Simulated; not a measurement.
# ZrSiH3 (sextet): PBE, r2SCAN, PBE0, B3LYP over vertical spin and charge gaps and displaced geometries, def2-SVP

Aim: run ZrSiH3 (sextet) with these functionals over vertical spin and charge gaps and displaced geometries, and hold them against the top wave-function level at the same points.

Program: an electronic-structure code, Gaussian basis. Level of theory: def2-SVP, all electrons in the functionals. These are calculated values, not measurements.

The runs, in order: PBE, r2SCAN, PBE0, B3LYP, at charge 0, sextet; charge 0, quartet; charge 0, octet; charge 1, quintet; charge 1, septet; displaced geometry v1; displaced geometry v2.

27 further runs of the same task are left out: 9 that didn't finish, 18 set aside as unsound or not needed. Runs told in other sessions of the task aren't counted.

### 1 What is computed

The geometry is a PBE0/def2-TZVP stationary point (not a proven minimum). No spin-orbit coupling is included. Elements past krypton take def2 core potentials.

5 atoms, charge 0, spin multiplicity 6.

Atoms are counted from 1 here; the program's logs count them from 0.

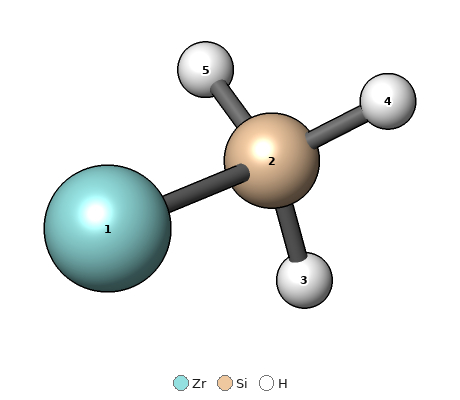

The structure; zirconium light teal, silicon light orange, hydrogen white; atoms are numbered from 1 in the order of the file.

No dispersion term is added. B3LYP takes the VWN-RPA correlation.

The geometry shown and the zero of energy belong to the point charge 0, sextet. The yardstick, UCCSD(T), and other wave-function levels (R restricted, U unrestricted, valence and pair active spaces) come from earlier runs.

### 2 PBE, charge 0, sextet

File in.yaml:

```yaml
crystal:
  periodic: [false, false, false]
  atoms:
    - {symbol: Zr, position_ang: [0.000000, 0.000275, 0.719937]}
    - {symbol: Si, position_ang: [0.000000, 0.000386, -2.065923]}
    - {symbol: H, position_ang: [0.000029, -1.430191, -2.491203]}
    - {symbol: H, position_ang: [1.227362, 0.697273, -2.550771]}
    - {symbol: H, position_ang: [-1.227389, 0.697224, -2.550771]}
basis:
  gaussian: {orbitals: def2-SVP}
magnetization: {spin_polarized: true, initial_magnetization: 5}
hamiltonian: {xc: {name: PBE}}
output: {orbitals: {seedname: orbitals}}
```

Launch:

```
dft run in.yaml --threads 1 --pin off --events-out ev --progress --plain --max-ram 2393MiB
```

Output, shortened:

```text
Functional definition: PBE
  name "PBE"
  cite "Perdew, Burke & Ernzerhof, Phys. Rev. Lett. 77, 3865 (1996) doi:10.1103/PhysRevLett.77.3865"
  parent pbe
[...]
648 factors; their error is unknown
[...]
mean field -9194.01855160 eV, -337.8739498418 hartree, gradient 2.4e-6 eV, S^2 8.752102; 11 other end points of the search recorded, 0 dependent functions left out
reference -9194.01860247 eV, -337.8739517112 hartree; 17, 12 occupied and 47, 52 virtual orbitals, 648 factors
Total energy: -9194.01860247 eV, -337.8739517112 hartree
```

It took 39 s on 1 thread of Arm Neoverse V2, shared host.

From the report: ⟨S²⟩ of the determinant 8.752 (pure sextet: 8.75).

### 3 PBE, charge 0, quartet

Edit in.yaml of step 2 so:

```diff
@@ -10,3 +10,3 @@
   gaussian: {orbitals: def2-SVP}
-magnetization: {spin_polarized: true, initial_magnetization: 5}
+magnetization: {spin_polarized: true, initial_magnetization: 3}
 hamiltonian: {xc: {name: PBE}}
```

Launched as before.

Output, shortened:

```text
Functional definition: PBE
  name "PBE"
  cite "Perdew, Burke & Ernzerhof, Phys. Rev. Lett. 77, 3865 (1996) doi:10.1103/PhysRevLett.77.3865"
  parent pbe
[...]
648 factors; their error is unknown
[...]
mean field -9196.06827846 eV, -337.9492759145 hartree, gradient 9.9e-6 eV, S^2 3.757888; 11 other end points of the search recorded, 0 dependent functions left out
reference -9196.06832716 eV, -337.9492777042 hartree; 16, 13 occupied and 48, 51 virtual orbitals, 648 factors
Total energy: -9196.06832716 eV, -337.9492777042 hartree
```

Run time: 29 s. Hardware: 1 thread of Arm Neoverse V2, shared host.

From the report: ⟨S²⟩ of the determinant 3.758 (pure quartet: 3.75).

From charge 0, sextet: -197.8 kJ/mol.

### 4 PBE, charge 0, octet

Edit in.yaml of step 3 so:

```diff
@@ -10,3 +10,3 @@
   gaussian: {orbitals: def2-SVP}
-magnetization: {spin_polarized: true, initial_magnetization: 3}
+magnetization: {spin_polarized: true, initial_magnetization: 7}
 hamiltonian: {xc: {name: PBE}}
```

Same command.

Output, shortened:

```text
Functional definition: PBE
  name "PBE"
  cite "Perdew, Burke & Ernzerhof, Phys. Rev. Lett. 77, 3865 (1996) doi:10.1103/PhysRevLett.77.3865"
  parent pbe
[...]
648 factors; their error is unknown
[...]
mean field -9186.66703543 eV, -337.6037866056 hartree, gradient 2.4e-6 eV, S^2 15.752856; 18 other end points of the search recorded, 0 dependent functions left out
reference -9186.66709360 eV, -337.6037887433 hartree; 18, 11 occupied and 46, 53 virtual orbitals, 648 factors
Total energy: -9186.66709360 eV, -337.6037887433 hartree
```

It took 63 s on 1 thread of Arm Neoverse V2, shared host.

From the report: ⟨S²⟩ of the determinant 15.753 (pure octet: 15.75).

From charge 0, sextet: +709.3 kJ/mol.

### 5 PBE, charge 1, quintet

Edit in.yaml of step 4 so:

```diff
@@ -10,3 +10,4 @@
   gaussian: {orbitals: def2-SVP}
-magnetization: {spin_polarized: true, initial_magnetization: 7}
+total_charge: 1
+magnetization: {spin_polarized: true, initial_magnetization: 4}
 hamiltonian: {xc: {name: PBE}}
```

The command is unchanged.

Output, shortened:

```text
Functional definition: PBE
  name "PBE"
  cite "Perdew, Burke & Ernzerhof, Phys. Rev. Lett. 77, 3865 (1996) doi:10.1103/PhysRevLett.77.3865"
  parent pbe
[...]
648 factors; their error is unknown
[...]
mean field -9188.18394845 eV, -337.6595321309 hartree, gradient 6.0e-6 eV, S^2 6.002421; 12 other end points of the search recorded, 0 dependent functions left out
reference -9188.18400052 eV, -337.6595340445 hartree; 16, 12 occupied and 48, 52 virtual orbitals, 648 factors
Total energy: -9188.18400052 eV, -337.6595340445 hartree
```

It took 26 s on 1 thread of Arm Neoverse V2, shared host.

From the report: ⟨S²⟩ of the determinant 6.002 (pure quintet: 6.00).

From charge 0, sextet: +563.0 kJ/mol.

### 6 PBE, charge 1, septet

Edit in.yaml of step 5 so:

```diff
@@ -11,3 +11,3 @@
 total_charge: 1
-magnetization: {spin_polarized: true, initial_magnetization: 4}
+magnetization: {spin_polarized: true, initial_magnetization: 6}
 hamiltonian: {xc: {name: PBE}}
```

Launched as before.

Output, shortened:

```text
Functional definition: PBE
  name "PBE"
  cite "Perdew, Burke & Ernzerhof, Phys. Rev. Lett. 77, 3865 (1996) doi:10.1103/PhysRevLett.77.3865"
  parent pbe
[...]
648 factors; their error is unknown
[...]
mean field -9182.12239684 eV, -337.4367742178 hartree, gradient 2.2e-6 eV, S^2 12.003625; 16 other end points of the search recorded, 0 dependent functions left out
reference -9182.12245587 eV, -337.4367763870 hartree; 17, 11 occupied and 47, 53 virtual orbitals, 648 factors
Total energy: -9182.12245587 eV, -337.4367763870 hartree
```

Run time: 71 s. Hardware: 1 thread of Arm Neoverse V2, shared host.

From the report: ⟨S²⟩ of the determinant 12.004 (pure septet: 12.00).

From charge 0, sextet: +1147.8 kJ/mol.

### 7 PBE, displaced geometry v1

File in.yaml:

```yaml
crystal:
  periodic: [false, false, false]
  atoms:
    - {symbol: Zr, position_ang: [0.001069, 0.003816, 0.723760]}
    - {symbol: Si, position_ang: [0.000236, -0.012215, -2.073254]}
    - {symbol: H, position_ang: [0.048229, -1.383482, -2.541147]}
    - {symbol: H, position_ang: [1.172785, 0.681167, -2.570912]}
    - {symbol: H, position_ang: [-1.324350, 0.697298, -2.622402]}
basis:
  gaussian: {orbitals: def2-SVP}
magnetization: {spin_polarized: true, initial_magnetization: 5}
hamiltonian: {xc: {name: PBE}}
output: {orbitals: {seedname: orbitals}}
```

Same command.

Output, shortened:

```text
Functional definition: PBE
  name "PBE"
  cite "Perdew, Burke & Ernzerhof, Phys. Rev. Lett. 77, 3865 (1996) doi:10.1103/PhysRevLett.77.3865"
  parent pbe
[...]
648 factors; their error is unknown
[...]
mean field -9193.90221092 eV, -337.8696744005 hartree, gradient 5.4e-6 eV, S^2 8.752063; 11 other end points of the search recorded, 0 dependent functions left out
reference -9193.90226137 eV, -337.8696762547 hartree; 17, 12 occupied and 47, 52 virtual orbitals, 648 factors
Total energy: -9193.90226137 eV, -337.8696762547 hartree
```

It took 36 s on 1 thread of Arm Neoverse V2, shared host.

From the report: ⟨S²⟩ of the determinant 8.752 (pure sextet: 8.75).

From charge 0, sextet: +11.2 kJ/mol.

### 8 PBE, displaced geometry v2

File in.yaml:

```yaml
crystal:
  periodic: [false, false, false]
  atoms:
    - {symbol: Zr, position_ang: [0.039513, 0.000016, 0.717738]}
    - {symbol: Si, position_ang: [-0.125361, 0.008501, -2.056528]}
    - {symbol: H, position_ang: [-0.048712, -1.454500, -2.489988]}
    - {symbol: H, position_ang: [1.261730, 0.617694, -2.531342]}
    - {symbol: H, position_ang: [-1.296080, 0.598512, -2.634225]}
basis:
  gaussian: {orbitals: def2-SVP}
magnetization: {spin_polarized: true, initial_magnetization: 5}
hamiltonian: {xc: {name: PBE}}
output: {orbitals: {seedname: orbitals}}
```

Same command.

Output, shortened:

```text
Functional definition: PBE
  name "PBE"
  cite "Perdew, Burke & Ernzerhof, Phys. Rev. Lett. 77, 3865 (1996) doi:10.1103/PhysRevLett.77.3865"
  parent pbe
[...]
648 factors; their error is unknown
[...]
mean field -9193.89812668 eV, -337.8695243074 hartree, gradient 8.6e-6 eV, S^2 8.752104; 10 other end points of the search recorded, 0 dependent functions left out
reference -9193.89817760 eV, -337.8695261787 hartree; 17, 12 occupied and 47, 52 virtual orbitals, 648 factors
Total energy: -9193.89817760 eV, -337.8695261787 hartree
```

Run time: 25 s. Hardware: 1 thread of Arm Neoverse V2, shared host.

From the report: ⟨S²⟩ of the determinant 8.752 (pure sextet: 8.75).

From charge 0, sextet: +11.6 kJ/mol.

### 9 r2SCAN, charge 0, sextet

File in.yaml:

```yaml
crystal:
  periodic: [false, false, false]
  atoms:
    - {symbol: Zr, position_ang: [0.000000, 0.000275, 0.719937]}
    - {symbol: Si, position_ang: [0.000000, 0.000386, -2.065923]}
    - {symbol: H, position_ang: [0.000029, -1.430191, -2.491203]}
    - {symbol: H, position_ang: [1.227362, 0.697273, -2.550771]}
    - {symbol: H, position_ang: [-1.227389, 0.697224, -2.550771]}
basis:
  gaussian: {orbitals: def2-SVP}
magnetization: {spin_polarized: true, initial_magnetization: 5}
hamiltonian: {xc: {name: r2SCAN}}
```

Launched as before.

Output, shortened:

```text
Functional definition: r2SCAN
  name "r2SCAN"
  cite "Furness, Kaplan, Ning, Perdew & Sun, J. Phys. Chem. Lett. 11, 8208 (2020) doi:10.1021/acs.jpclett.0c02405"
  cite "Furness, Kaplan, Ning, Perdew & Sun, J. Phys. Chem. Lett. 11, 9248 (2020) doi:10.1021/acs.jpclett.0c03077"
  parent r2scan
[...]
648 factors; their error is unknown
[...]
mean field -9198.13028805 eV, -338.0250533691 hartree, gradient 1.8e-6 eV, S^2 8.754850; 10 other end points of the search recorded, 0 dependent functions left out
reference -9198.13031118 eV, -338.0250542192 hartree; 17, 12 occupied and 47, 52 virtual orbitals, 648 factors
Total energy: -9198.13031118 eV, -338.0250542192 hartree
```

Wall time 99 s (1 thread of Arm Neoverse V2, shared host).

From the report: ⟨S²⟩ of the determinant 8.755 (pure sextet: 8.75).

### 10 r2SCAN, charge 0, quartet

Edit in.yaml of step 9 so:

```diff
@@ -10,3 +10,4 @@
   gaussian: {orbitals: def2-SVP}
-magnetization: {spin_polarized: true, initial_magnetization: 5}
+magnetization: {spin_polarized: true, initial_magnetization: 3}
 hamiltonian: {xc: {name: r2SCAN}}
+output: {forces: true}
```

Launched as before.

Output:

```text
Functional definition: r2SCAN
  name "r2SCAN"
  cite "Furness, Kaplan, Ning, Perdew & Sun, J. Phys. Chem. Lett. 11, 8208 (2020) doi:10.1021/acs.jpclett.0c02405"
  cite "Furness, Kaplan, Ning, Perdew & Sun, J. Phys. Chem. Lett. 11, 9248 (2020) doi:10.1021/acs.jpclett.0c03077"
  parent r2scan
  parameter k0 = 0.174
  parameter k1 = 0.065
  parameter a1 = 4.9479
  exchange = r2scan_x(k0 = k0, k1 = k1, a1 = a1)
  correlation = r2scan_c
648 factors; their error is unknown
mean field evaluation 1: about -9197.1555 eV, gradient 1.5e1 eV
mean field evaluation 2: about -9188.7165 eV, gradient 3.1e1 eV
mean field evaluation 4: about -9199.9140 eV, gradient 3.3e0 eV
mean field evaluation 8: about -9200.0735 eV, gradient 6.8e-2 eV
mean field evaluation 16: about -9200.0278 eV, gradient 4.5e-3 eV
mean field evaluation 32: about -9200.0278 eV, gradient 1.2e-5 eV
mean field evaluation 64: about -9199.9446 eV, gradient 2.5e-4 eV
mean field evaluation 96: about -9200.0328 eV, gradient 3.0e-1 eV
mean field evaluation 128: about -9198.1415 eV, gradient 6.8e0 eV
mean field evaluation 160: about -9200.0278 eV, gradient 3.8e-6 eV
mean field -9200.02781568 eV, -338.0947862235 hartree, gradient 3.8e-6 eV, S^2 3.767277; 12 other end points of the search recorded, 0 dependent functions left out
the calculation of the forces begins
reference -9200.02784002 eV, -338.0947871178 hartree; 16, 13 occupied and 48, 51 virtual orbitals, 648 factors
Total energy: -9200.02784002 eV, -338.0947871178 hartree
Atom 0 at     0.000000     0.000275     0.719937 Å, force    -0.000000     0.010027    -0.334231 eV/Å
Atom 1 at     0.000000     0.000386    -2.065923 Å, force    -0.000001     0.033185     1.335479 eV/Å
Atom 2 at     0.000029    -1.430191    -2.491203 Å, force     0.000002    -0.107056    -0.347932 eV/Å
Atom 3 at     1.227362     0.697273    -2.550771 Å, force     0.080161     0.031924    -0.326658 eV/Å
Atom 4 at    -1.227389     0.697224    -2.550771 Å, force    -0.080162     0.031920    -0.326658 eV/Å
Dipole moment:    -0.000000    -0.001016     0.789222 e Å
```

Wall time 78 s (1 thread of Arm Neoverse V2, shared host).

From the report: ⟨S²⟩ of the determinant 3.767 (pure quartet: 3.75).

From charge 0, sextet: -183.1 kJ/mol.

### 11 r2SCAN, charge 0, octet

Edit in.yaml of step 10 so:

```diff
@@ -10,3 +10,3 @@
   gaussian: {orbitals: def2-SVP}
-magnetization: {spin_polarized: true, initial_magnetization: 3}
+magnetization: {spin_polarized: true, initial_magnetization: 7}
 hamiltonian: {xc: {name: r2SCAN}}
```

The command is unchanged.

Output:

```text
Functional definition: r2SCAN
  name "r2SCAN"
  cite "Furness, Kaplan, Ning, Perdew & Sun, J. Phys. Chem. Lett. 11, 8208 (2020) doi:10.1021/acs.jpclett.0c02405"
  cite "Furness, Kaplan, Ning, Perdew & Sun, J. Phys. Chem. Lett. 11, 9248 (2020) doi:10.1021/acs.jpclett.0c03077"
  parent r2scan
  parameter k0 = 0.174
  parameter k1 = 0.065
  parameter a1 = 4.9479
  exchange = r2scan_x(k0 = k0, k1 = k1, a1 = a1)
  correlation = r2scan_c
648 factors; their error is unknown
mean field evaluation 1: about -9182.1814 eV, gradient 2.9e1 eV
mean field evaluation 2: about -9135.1531 eV, gradient 6.2e1 eV
mean field evaluation 4: about -9183.5884 eV, gradient 2.4e1 eV
mean field evaluation 8: about -9189.8544 eV, gradient 7.5e0 eV
mean field evaluation 16: about -9190.4814 eV, gradient 2.5e0 eV
mean field evaluation 32: about -9190.5671 eV, gradient 5.2e-3 eV
mean field evaluation 64: about -9190.5262 eV, gradient 1.8e-6 eV
mean field evaluation 96: about -9190.5702 eV, gradient 4.2e-6 eV
mean field evaluation 128: about -9190.5262 eV, gradient 2.8e-6 eV
mean field evaluation 160: about -9190.5262 eV, gradient 7.0e-5 eV
mean field evaluation 192: about -9190.5672 eV, gradient 7.8e-2 eV
mean field evaluation 224: about -9190.2454 eV, gradient 4.8e0 eV
mean field evaluation 256: about -9190.5101 eV, gradient 3.3e-1 eV
mean field evaluation 288: about -9190.5285 eV, gradient 4.0e-4 eV
mean field evaluation 320: about -9190.5346 eV, gradient 4.3e-1 eV
mean field -9190.57023114 eV, -337.7472264021 hartree, gradient 3.6e-6 eV, S^2 15.757028; 18 other end points of the search recorded, 0 dependent functions left out
the calculation of the forces begins
reference -9190.57026006 eV, -337.7472274649 hartree; 18, 11 occupied and 46, 53 virtual orbitals, 648 factors
Total energy: -9190.57026006 eV, -337.7472274649 hartree
Atom 0 at     0.000000     0.000275     0.719937 Å, force     0.000001    -0.045567    -0.558419 eV/Å
Atom 1 at     0.000000     0.000386    -2.065923 Å, force    -0.000088     4.375871     3.918830 eV/Å
Atom 2 at     0.000029    -1.430191    -2.491203 Å, force     0.000071    -3.535376    -1.928931 eV/Å
Atom 3 at     1.227362     0.697273    -2.550771 Å, force     1.051091    -0.397443    -0.715740 eV/Å
Atom 4 at    -1.227389     0.697224    -2.550771 Å, force    -1.051075    -0.397485    -0.715740 eV/Å
Dipole moment:     0.000003    -0.125428    -1.094363 e Å
```

Run time: 3.1 min. Hardware: 1 thread of Arm Neoverse V2, shared host.

From the report: ⟨S²⟩ of the determinant 15.757 (pure octet: 15.75).

From charge 0, sextet: +729.4 kJ/mol.

### 12 r2SCAN, charge 1, quintet

Edit in.yaml of step 11 so:

```diff
@@ -10,4 +10,4 @@
   gaussian: {orbitals: def2-SVP}
-magnetization: {spin_polarized: true, initial_magnetization: 7}
+total_charge: 1
+magnetization: {spin_polarized: true, initial_magnetization: 4}
 hamiltonian: {xc: {name: r2SCAN}}
-output: {forces: true}
```

The command is unchanged.

Output, shortened:

```text
Functional definition: r2SCAN
  name "r2SCAN"
  cite "Furness, Kaplan, Ning, Perdew & Sun, J. Phys. Chem. Lett. 11, 8208 (2020) doi:10.1021/acs.jpclett.0c02405"
  cite "Furness, Kaplan, Ning, Perdew & Sun, J. Phys. Chem. Lett. 11, 9248 (2020) doi:10.1021/acs.jpclett.0c03077"
  parent r2scan
[...]
648 factors; their error is unknown
[...]
mean field -9192.28826717 eV, -337.8103630618 hartree, gradient 5.5e-6 eV, S^2 6.005118; 11 other end points of the search recorded, 0 dependent functions left out
reference -9192.28828807 eV, -337.8103638298 hartree; 16, 12 occupied and 48, 52 virtual orbitals, 648 factors
Total energy: -9192.28828807 eV, -337.8103638298 hartree
```

It took 59 s on 1 thread of Arm Neoverse V2, shared host.

From the report: ⟨S²⟩ of the determinant 6.005 (pure quintet: 6.00).

From charge 0, sextet: +563.7 kJ/mol.

### 13 r2SCAN, charge 1, septet

Edit in.yaml of step 12 so:

```diff
@@ -11,3 +11,3 @@
 total_charge: 1
-magnetization: {spin_polarized: true, initial_magnetization: 4}
+magnetization: {spin_polarized: true, initial_magnetization: 6}
 hamiltonian: {xc: {name: r2SCAN}}
```

Same command.

Output, shortened:

```text
Functional definition: r2SCAN
  name "r2SCAN"
  cite "Furness, Kaplan, Ning, Perdew & Sun, J. Phys. Chem. Lett. 11, 8208 (2020) doi:10.1021/acs.jpclett.0c02405"
  cite "Furness, Kaplan, Ning, Perdew & Sun, J. Phys. Chem. Lett. 11, 9248 (2020) doi:10.1021/acs.jpclett.0c03077"
  parent r2scan
[...]
648 factors; their error is unknown
[...]
mean field -9186.10810719 eV, -337.5832463715 hartree, gradient 1.7e-6 eV, S^2 12.009098; 25 other end points of the search recorded, 0 dependent functions left out
reference -9186.10813555 eV, -337.5832474138 hartree; 17, 11 occupied and 47, 53 virtual orbitals, 648 factors
Total energy: -9186.10813555 eV, -337.5832474138 hartree
```

Wall time 3.3 min (1 thread of Arm Neoverse V2, shared host).

From the report: ⟨S²⟩ of the determinant 12.009 (pure septet: 12.00).

From charge 0, sextet: +1160.0 kJ/mol.

### 14 r2SCAN, displaced geometry v1

File in.yaml:

```yaml
crystal:
  periodic: [false, false, false]
  atoms:
    - {symbol: Zr, position_ang: [0.001069, 0.003816, 0.723760]}
    - {symbol: Si, position_ang: [0.000236, -0.012215, -2.073254]}
    - {symbol: H, position_ang: [0.048229, -1.383482, -2.541147]}
    - {symbol: H, position_ang: [1.172785, 0.681167, -2.570912]}
    - {symbol: H, position_ang: [-1.324350, 0.697298, -2.622402]}
basis:
  gaussian: {orbitals: def2-SVP}
magnetization: {spin_polarized: true, initial_magnetization: 5}
hamiltonian: {xc: {name: r2SCAN}}
output: {forces: true}
```

The command is unchanged.

Output:

```text
Functional definition: r2SCAN
  name "r2SCAN"
  cite "Furness, Kaplan, Ning, Perdew & Sun, J. Phys. Chem. Lett. 11, 8208 (2020) doi:10.1021/acs.jpclett.0c02405"
  cite "Furness, Kaplan, Ning, Perdew & Sun, J. Phys. Chem. Lett. 11, 9248 (2020) doi:10.1021/acs.jpclett.0c03077"
  parent r2scan
  parameter k0 = 0.174
  parameter k1 = 0.065
  parameter a1 = 4.9479
  exchange = r2scan_x(k0 = k0, k1 = k1, a1 = a1)
  correlation = r2scan_c
648 factors; their error is unknown
mean field evaluation 1: about -9196.3158 eV, gradient 1.4e1 eV
mean field evaluation 2: about -9194.3286 eV, gradient 2.0e1 eV
mean field evaluation 4: about -9198.0400 eV, gradient 1.2e0 eV
mean field evaluation 8: about -9198.0101 eV, gradient 3.0e-2 eV
mean field evaluation 16: about -9198.0101 eV, gradient 1.0e-3 eV
mean field evaluation 32: about -9198.0103 eV, gradient 1.2e-5 eV
mean field evaluation 64: about -9198.0117 eV, gradient 7.5e-1 eV
mean field evaluation 96: about -9197.5927 eV, gradient 3.2e0 eV
mean field evaluation 128: about -9198.0104 eV, gradient 1.8e-4 eV
mean field evaluation 160: about -9195.3320 eV, gradient 8.6e0 eV
mean field evaluation 192: about -9198.0101 eV, gradient 1.9e-3 eV
mean field evaluation 224: about -9198.0102 eV, gradient 4.3e-3 eV
mean field evaluation 256: about -9196.4811 eV, gradient 5.9e0 eV
mean field evaluation 288: about -9198.0101 eV, gradient 4.8e-4 eV
mean field -9198.01054496 eV, -338.0206528916 hartree, gradient 1.2e-6 eV, S^2 8.754778; 30 other end points of the search recorded, 0 dependent functions left out
the calculation of the forces begins
reference -9198.01056794 eV, -338.0206537361 hartree; 17, 12 occupied and 47, 52 virtual orbitals, 648 factors
Total energy: -9198.01056794 eV, -338.0206537361 hartree
Atom 0 at     0.001069     0.003816     0.723760 Å, force    -0.002688    -0.002228     0.047411 eV/Å
Atom 1 at     0.000236    -0.012215    -2.073254 Å, force    -1.793610     0.986519    -0.069944 eV/Å
Atom 2 at     0.048229    -1.383482    -2.541147 Å, force    -0.036843    -0.977421    -0.222265 eV/Å
Atom 3 at     1.172785     0.681167    -2.570912 Å, force     0.780496     0.551167    -0.249035 eV/Å
Atom 4 at    -1.324350     0.697298    -2.622402 Å, force     1.052645    -0.558037     0.493833 eV/Å
Dipole moment:     0.017251    -0.004331    -0.013839 e Å
```

Wall time 4.2 min (1 thread of Arm Neoverse V2, shared host).

From the report: ⟨S²⟩ of the determinant 8.755 (pure sextet: 8.75).

From charge 0, sextet: +11.6 kJ/mol.

(Part 1 of 3 ends here.)
